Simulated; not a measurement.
**PbS: single-point calculation**

System: PbS (16 atoms in the cell).
Method: DFT PBE+D3(BJ), scalar-relativistic, plane waves, PAW, no spin polarisation.

The structure derives from an entry of the Crystallography Open Database. It belongs to a series of runs on one base structure; here: the host in the larger cell, on the changed cell's mesh. Figures and captions count atoms from 1; the log counts them from 0 in places.

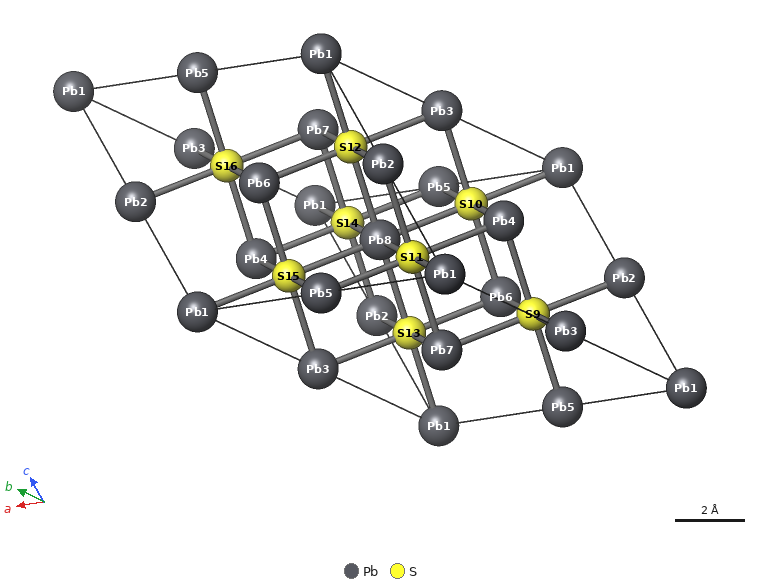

**Figure 1.** The input geometry (ball-and-stick view of the cell of the calculation, seen at an oblique angle; atoms are numbered from 1 in the order of the input).

Input:
```yaml
crystal:
  lattice:
    - [0.0, 5.9315, 5.9315]
    - [5.9315, 0.0, 5.9315]
    - [5.9315, 5.9315, 0.0]
  atoms:
    - { symbol: Pb, position: [0.0, 0.0, 0.0] }
    - { symbol: Pb, position: [0.0, 0.0, 0.5] }
    - { symbol: Pb, position: [0.0, 0.5, 0.0] }
    - { symbol: Pb, position: [0.0, 0.5, 0.5] }
    - { symbol: Pb, position: [0.5, 0.0, 0.0] }
    - { symbol: Pb, position: [0.5, 0.0, 0.5] }
    - { symbol: Pb, position: [0.5, 0.5, 0.0] }
    - { symbol: Pb, position: [0.5, 0.5, 0.5] }
    - { symbol: S, position: [0.25, 0.25, 0.25] }
    - { symbol: S, position: [0.25, 0.25, 0.75] }
    - { symbol: S, position: [0.25, 0.75, 0.25] }
    - { symbol: S, position: [0.25, 0.75, 0.75] }
    - { symbol: S, position: [0.75, 0.25, 0.25] }
    - { symbol: S, position: [0.75, 0.25, 0.75] }
    - { symbol: S, position: [0.75, 0.75, 0.25] }
    - { symbol: S, position: [0.75, 0.75, 0.75] }
basis:
  ecutwfc: 420
kpoints:
  mp_grid: { grid: [4, 4, 4] }
hamiltonian:
  xc: pbe
  dispersion: d3bj
scf:
  occupations: { method: gaussian, width: 0.1 }
output:
  forces: true
  stress: true
  eigenvalues: true
```

Run on 2 threads of Arm Neoverse V2, 24 GiB of memory available, shared host.

Launched with:
```bash
dft run input.yaml --threads 2 --pin off --max-ram 5120MiB --backend cpu --events-out ev --progress --plain --runs-dir out
```

Log:
```
Engine: dft, aarch64-unknown-linux-gnu
Pseudopotentials: kind: paw
Pseudopotential: Pb, paw, valence charge 14, recommended cutoff 420 eV (normal), Pb.paw
Pseudopotential: S, paw, valence charge 6, recommended cutoff 420 eV (normal), S.paw
Functional definition: PBE
  parameter kappa = 0.804
  parameter beta = 0.06672455060314922
  exchange = pbe_x(kappa = kappa, mu = beta*pi^2/3)
  correlation = pbe_c(beta = beta)
Crystal: 16 atoms, lattice volume = 417.372 Å³
Basis set: ecut = 420 eV, 8099 PW (Γ), exchange–correlation on 120×120×120 points (8 copies of the dense FFT grid, shifted against one another)
Bands: 96, of which v1, the nominal top of the filled ones, is band 80 counted from 1 (79 counted from 0)
Symmetry: 384 space group operations
Space group: Fm-3m (ITA 225), of the structure as read, at distance tolerance 7.5e-5 Å
k-points: 8 of 64
Non-local potential: Pb, projectors of the file, l = 0: 2, l = 1: 2, l = 2: 2, l = 3: 2
Non-local potential: S, projectors of the file, l = 0: 2, l = 1: 2, l = 2: 2
PAW form: soft (Blöchl's): semilocal exchange-correlation on the pseudo side does not see the compensation charge
PAW one-centre angular grid: Pb, 590 points (default); XC on 64 Gauss nodes
PAW one-centre angular grid: S, 110 points (default); XC on 64 Gauss nodes
Initial density: superposition of atomic densities (neutral atoms: chi_scale 0, normalization atom), corrected by the library's trained network
Initial wavefunctions: pseudopotential atomic-orbital guess
Functional: x = pbe(κ = 0.804, μ = 0.2195149727645171), c = pbe(β = 0.06672455060314922)
SCF iter   1: F=—  HF=-102482.017759 eV  |F-HF|=—  |Δ(HF+E_count)|=         —  Δρ=7.26e-4  dr2=3.00e-3  ethr=1.77e-3  ⟨swp⟩=8.0  Hψ=3468  notcnv=0
preconditioner: auto → Resta (q_TF=auto, 2.325 Å⁻¹)  ε∞=3.7  [insulator: Δε(μ)=0.364 eV  Ē_g=14.001 eV  σ=0.100 eV  W_gap=0.99  n_scr=88 (ndim 8)  ℏωp=23.0 eV  f_vac=0.000  D(μ)=0.05/eV (n_scr^D=0)  ε∞_Penn≈3.7]
SCF iter   2: F=—  HF=-102482.017385 eV  |F-HF|=—  |Δ(HF+E_count)|=   3.74e-4  Δρ=3.87e-4  dr2=7.03e-4  ethr=1.88e-6  ⟨swp⟩=2.0  Hψ=1529  notcnv=0
SCF iter   3: F=—  HF=-102482.017697 eV  |F-HF|=—  |Δ(HF+E_count)|=   3.12e-4  Δρ=9.39e-5  dr2=3.60e-5  ethr=4.39e-7  ⟨swp⟩=2.0  Hψ=993  notcnv=0
automatic band count: iteration 3 solves 93 bands in place of 96: the levels show a gap, and the empty bands left out lie too high to hold charge; the band table lists the bands solved (type scf.n_extra_bands for more)
SCF iter   4: F=—  HF=-102482.018057 eV  |F-HF|=—  |Δ(HF+E_count)|=   3.60e-4  Δρ=5.95e-5  dr2=2.86e-5  ethr=2.25e-8  ⟨swp⟩=3.0  Hψ=1456  notcnv=0
SCF iter   5: F=—  HF=-102482.018052 eV  |F-HF|=—  |Δ(HF+E_count)|=   5.25e-6  Δρ=1.78e-5  dr2=2.75e-6  ethr=1.79e-8  ⟨swp⟩=2.0  Hψ=896  notcnv=0
SCF iter   6: F=—  HF=-102482.018052 eV  |F-HF|=—  |Δ(HF+E_count)|=   8.70e-8  Δρ=5.25e-6  dr2=2.04e-7  ethr=1.72e-9  ⟨swp⟩=2.0  Hψ=1010  notcnv=0
SCF iter   7: F=-102482.018052 eV  HF=-102482.018052 eV  |F-HF|=1.21e-8  |Δ(HF+E_count)|=   8.50e-9  Δρ=1.50e-6  dr2=1.81e-8  ethr=6.25e-11  ⟨swp⟩=8.8  Hψ=2942  notcnv=0
SCF 1 converged in 7 iterations: F = -102482.018052 eV  dr2 = 1.81e-8
  greatest PAW one-centre occupation: 0.982 electrons in one spin orbital (limit 2), on the Pb atom at site 7 (counted from 0), in its partial waves of l = 2
SCF converged after 7 iterations
Free energy (F): -102482.018052 eV
Harris-Foulkes:  -102482.018052 eV  (|F-HF|=1.21e-8)
Internal energy: -102482.017761 eV  (E = F + TS)
E sigma→0 (E₀):  -102482.017907 eV
Entropy (-TS):   -0.000291 eV (-0.018 meV/atom)
Fermi energy:    8.634666 eV
--- Per-component energies (eV) ---
  E_band       = -441.693787
  E_kinetic    = 3149.951983
  E_local      = -9771.598160  (includes V_loc(G=0)·N_el)
  E_nonlocal   = 3028.358887
  E_hartree    = 3799.626949
  E_xc         = -2548.964772
  E_vxc        = -1764.857107  (∫ρ·V_xc dr)
  E_paw        = -88026.985154  (= ΣΔE_a)
  E_vpaw       = -2682.799125  (= ΣTr[D̂ρ^β])
  E_aug_tail   = 0.000416  (compensation charges beyond the density's cutoff)
  E_ewald      = -12106.851223
  E_disp       = -5.556686  (pairwise vdW)
  E_smearing   = -0.000291  (= −TS)
  E_closure    = -0.000000  (closes the sum)
  Σ components = -102482.018052   (vs F -102482.018052, Δ=0.00e0)
--- Forces (eV/Å), atoms counted from 1 ---
  atom   1  Pb     0.00000000    -0.00000000    -0.00000000
  atom   2  Pb     0.00000000     0.00000000     0.00000000
  atom   3  Pb     0.00000000    -0.00000000    -0.00000000
  atom   4  Pb     0.00000000    -0.00000000     0.00000000
  atom   5  Pb     0.00000000    -0.00000000     0.00000000
  atom   6  Pb     0.00000000    -0.00000000     0.00000000
  atom   7  Pb     0.00000000     0.00000000     0.00000000
  atom   8  Pb     0.00000000    -0.00000000     0.00000000
  atom   9  S      0.00000000     0.00000000     0.00000000
  atom  10  S      0.00000000     0.00000000     0.00000000
  atom  11  S      0.00000000     0.00000000    -0.00000000
  atom  12  S      0.00000000     0.00000000    -0.00000000
  atom  13  S      0.00000000     0.00000000    -0.00000000
  atom  14  S      0.00000000     0.00000000     0.00000000
  atom  15  S     -0.00000000     0.00000000     0.00000000
  atom  16  S     -0.00000000     0.00000000     0.00000000
  max |Σ_I F_I| component: 1.15e-25 eV/Å
--- Stress (GPa, compression-positive) ---
        0.071731      -0.000000      -0.000000
        0.000000       0.071731       0.000000
        0.000000      -0.000000       0.071731
  P = ⅓ Tr σ = 0.0717 GPa (0.717 kbar)
--- Band table (eV; the first three rows and the last of 8) ---
  k-point 0: bands = ["-8.5193", "-8.5193", "-8.5193", "-8.4059", "-8.4059", "-8.4059", "-8.3983", "-8.3983", "-8.3983", "-8.3983", "-8.3983", "-8.3983", "-8.3983", "-8.3983", "-8.3804", "-8.3804", "-8.3804", "-8.3772", "-8.3772", "-8.3772", "-8.3772", "-8.3645", "-8.3645", "-8.3387", "-8.3387", "-8.3387", "-8.3315", "-8.3315", "-8.3315", "-8.3315", "-8.3315", "-8.3315", "-8.3315", "-8.3315", "-8.3195", "-8.3195", "-8.3195", "-8.3195", "-8.3195", "-8.3195", "-5.1479", "-3.9080", "-3.9080", "-3.9080", "-3.9080", "-3.4760", "-3.4760", "-3.4760", "-0.3905", "-0.3905", "-0.3905", "-0.3905", "1.2609", "1.2609", "1.2609", "2.4236", "3.2505", "3.2505", "3.2505", "5.0057", "5.0057", "5.0057", "5.0057", "5.0057", "5.0057", "6.2747", "6.2747", "6.2747", "6.6659", "6.6659", "6.6659", "6.6659", "6.6659", "6.6659", "6.6659", "6.6659", "8.4561", "8.4561", "8.4561", "8.4561", "8.8132", "8.8132", "8.8132", "8.8132", "10.4095", "10.4095", "10.4095", "10.4095", "10.4095", "10.4095", "10.4095", "10.4095", "12.3029"]
  k-point 1: bands = ["-8.5000", "-8.5000", "-8.5000", "-8.4125", "-8.4125", "-8.4125", "-8.3989", "-8.3989", "-8.3989", "-8.3940", "-8.3940", "-8.3890", "-8.3890", "-8.3890", "-8.3797", "-8.3775", "-8.3775", "-8.3775", "-8.3737", "-8.3737", "-8.3737", "-8.3652", "-8.3652", "-8.3459", "-8.3459", "-8.3459", "-8.3420", "-8.3420", "-8.3420", "-8.3381", "-8.3381", "-8.3305", "-8.3305", "-8.3305", "-8.3264", "-8.3264", "-8.3264", "-8.3229", "-8.3229", "-8.3229", "-5.0149", "-4.1661", "-3.8532", "-3.8532", "-3.8532", "-3.5492", "-3.5492", "-3.5492", "-0.2099", "-0.2099", "-0.2099", "0.0417", "0.9079", "0.9079", "0.9079", "1.9690", "3.6881", "3.6881", "3.6881", "5.1798", "5.1798", "5.1798", "5.3482", "5.3482", "5.3482", "5.8893", "5.8893", "5.8893", "6.3059", "6.3059", "6.3059", "6.3165", "6.3165", "6.5880", "6.5880", "6.6164", "7.4748", "7.4748", "7.4748", "7.9292", "9.5530", "9.7339", "9.7339", "9.7339", "10.7527", "10.7527", "10.9960", "10.9960", "10.9960", "11.4669", "11.4669", "11.4669", "12.3433"]
  k-point 2: bands = ["-8.4541", "-8.4541", "-8.4541", "-8.4541", "-8.4541", "-8.4541", "-8.3839", "-8.3839", "-8.3839", "-8.3839", "-8.3818", "-8.3818", "-8.3818", "-8.3818", "-8.3818", "-8.3818", "-8.3783", "-8.3783", "-8.3668", "-8.3668", "-8.3668", "-8.3668", "-8.3668", "-8.3668", "-8.3535", "-8.3535", "-8.3535", "-8.3535", "-8.3417", "-8.3417", "-8.3417", "-8.3417", "-8.3417", "-8.3417", "-8.3275", "-8.3275", "-8.3275", "-8.3275", "-8.3275", "-8.3275", "-4.6455", "-4.6455", "-3.7102", "-3.7102", "-3.7102", "-3.7102", "-3.7102", "-3.7102", "0.2804", "0.2804", "0.2804", "0.2804", "0.2804", "0.2804", "0.9963", "0.9963", "4.6844", "4.6844", "4.6844", "4.6844", "4.6844", "4.6844", "5.6646", "5.6646", "5.6646", "5.6646", "5.6646", "5.6646", "6.2336", "6.2336", "6.2336", "6.2336", "6.2336", "6.2336", "6.4351", "6.4351", "6.4351", "6.4351", "7.2813", "7.2813", "10.8067", "10.8067", "11.2946", "11.2946", "11.2946", "11.2946", "11.2946", "11.2946", "11.6648", "11.6648", "11.6648", "11.6648", "12.2621"]
  k-point 7: bands = ["-8.4522", "-8.4522", "-8.4522", "-8.4522", "-8.4131", "-8.4131", "-8.4131", "-8.4131", "-8.3841", "-8.3841", "-8.3841", "-8.3841", "-8.3731", "-8.3731", "-8.3731", "-8.3731", "-8.3708", "-8.3708", "-8.3708", "-8.3708", "-8.3632", "-8.3632", "-8.3632", "-8.3632", "-8.3558", "-8.3558", "-8.3558", "-8.3558", "-8.3514", "-8.3514", "-8.3514", "-8.3514", "-8.3422", "-8.3422", "-8.3422", "-8.3422", "-8.3295", "-8.3295", "-8.3295", "-8.3295", "-4.3250", "-4.3250", "-4.3250", "-4.3250", "-3.5917", "-3.5917", "-3.5917", "-3.5917", "0.2561", "0.2561", "0.2561", "0.2561", "0.8030", "0.8030", "0.8030", "0.8030", "4.2194", "4.2194", "4.2194", "4.2194", "5.0633", "5.0633", "5.0633", "5.0633", "5.3354", "5.3354", "5.3354", "5.3354", "6.2166", "6.2166", "6.2166", "6.2166", "7.1630", "7.1630", "7.1630", "7.1630", "7.4025", "7.4025", "7.4025", "7.4025", "10.3433", "10.3433", "10.3433", "10.3433", "10.4482", "10.4482", "10.4482", "10.4482", "11.8468", "11.8468", "11.8468", "11.8468", "12.3794"]
```

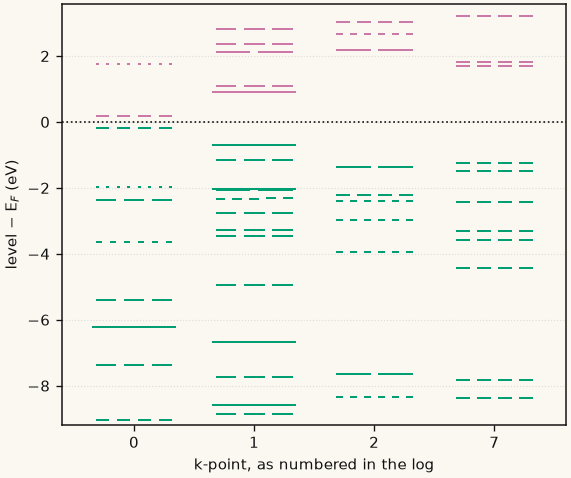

**Figure 2.** Kohn–Sham levels near the Fermi level (dotted) at the few k-points that the log prints; levels within 0.02 eV of each other stand side by side. Among these points the highest filled and lowest empty levels are 0.36 eV apart, which is the gap on the mesh.

Summary:

```json
{"quantity": "outcome", "value": "converged"}
{"quantity": "space group (tolerance 0.01 Å)", "value": "Fm-3m (225)"}
{"quantity": "electrons treated", "value": "160"}
{"quantity": "free energy", "value": "−102482.0181 eV"}
{"quantity": "Fermi energy", "value": "8.635 eV"}
{"quantity": "gap on the k-point mesh", "value": "0.36 eV"}
{"quantity": "pressure", "value": "0.07 GPa"}
{"quantity": "largest force (length of the vector)", "value": "under 0.001 eV/Å"}
{"quantity": "wall time", "value": "6.8 s (CPU time 13 s)"}
{"quantity": "peak memory", "value": "0.94 GiB"}
```

Notes:

Spin–orbit coupling is left out, which matters for Pb.
